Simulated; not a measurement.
## Run report: AlHSF2, single-point calculation

System: AlHSF2.
Method: RKS BLYP-D4/def2-TZVPP.

The geometry comes from this level: PBE0-D4/def2-TZVP.

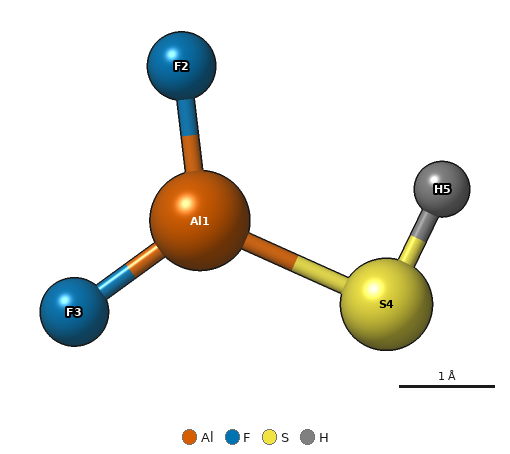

The input geometry (ball-and-stick view, seen at a tilt; atoms are numbered from 1 in the order of the input). Sticks mark near contacts. Bond lengths as drawn: Al–F 1.64 Å, Al–S 2.15 Å and H–S 1.35 Å.

Summary

- outcome: converged
- total energy: −22890.8682 eV
- mean-field energy: −22890.6591 eV
- dispersion energy: −0.2091 eV
- SCF solution under orbital rotations: stable
- hardware: 8 threads of Intel Xeon, 31 GiB of memory available, shared host
- peak memory: 0.53 GiB

The input
```yaml
crystal:
  periodic: [false, false, false]
  atoms:
    - {symbol: Al, position_ang: [-1.441628, 0.245476, 0.422393]}
    - {symbol: F, position_ang: [-1.378079, -0.813845, -0.824714]}
    - {symbol: F, position_ang: [-1.428069, 1.850601, 0.109533]}
    - {symbol: S, position_ang: [-1.542512, -0.445314, 2.458889]}
    - {symbol: H, position_ang: [-1.520983, -1.731277, 2.062665]}
basis:
  gaussian: {orbitals: def2-TZVPP}
hamiltonian: {xc: {name: BLYP}, dispersion: d4}
```

Run as:
```bash
dft run in.yaml --threads 8 --pin off --events-out ev --progress --plain --max-ram 19148MiB
```

Log
```
Functional definition: BLYP
  name "BLYP"
  cite "Becke, Phys. Rev. A 38, 3098 (1988) doi:10.1103/PhysRevA.38.3098"
  cite "Lee, Yang & Parr, Phys. Rev. B 37, 785 (1988) doi:10.1103/PhysRevB.37.785"
  parameter beta = 0.0042
  parameter a = 0.04918
  parameter b = 0.132
  parameter c = 0.2533
  parameter d = 0.349
  exchange = b88_x(beta = beta)
  correlation = lyp_c(a = a, b = b, c = c, d = d)
924 factors; their error is unknown
mean field evaluation 1: about -22884.5924 eV, gradient 6.4e1 eV
mean field evaluation 2: about -22856.4955 eV, gradient 1.5e2 eV
mean field evaluation 4: about -22890.5729 eV, gradient 6.4e0 eV
mean field evaluation 8: about -22890.6670 eV, gradient 1.8e-1 eV
mean field evaluation 16: about -22890.6588 eV, gradient 4.2e-5 eV
mean field -22890.65879613 eV, -841.2161949121 hartree, gradient 4.2e-5 eV, S^2 0.000000; 0 other end points of the search recorded, 0 dependent functions left out
reference -22890.65909841 eV, -841.2162060204 hartree; 24, 24 occupied and 136, 136 virtual orbitals, 924 factors
Total energy: -22890.86822643 eV, -841.2238913334 hartree
```

Run time: the BLYP-D4/def2-TZVPP run behind this (5 atoms in its input) needed 0.35 s (wall time) on 8 threads of Intel Xeon 6975P-C. The machine was shared, so the time is rough. The program was a development build.
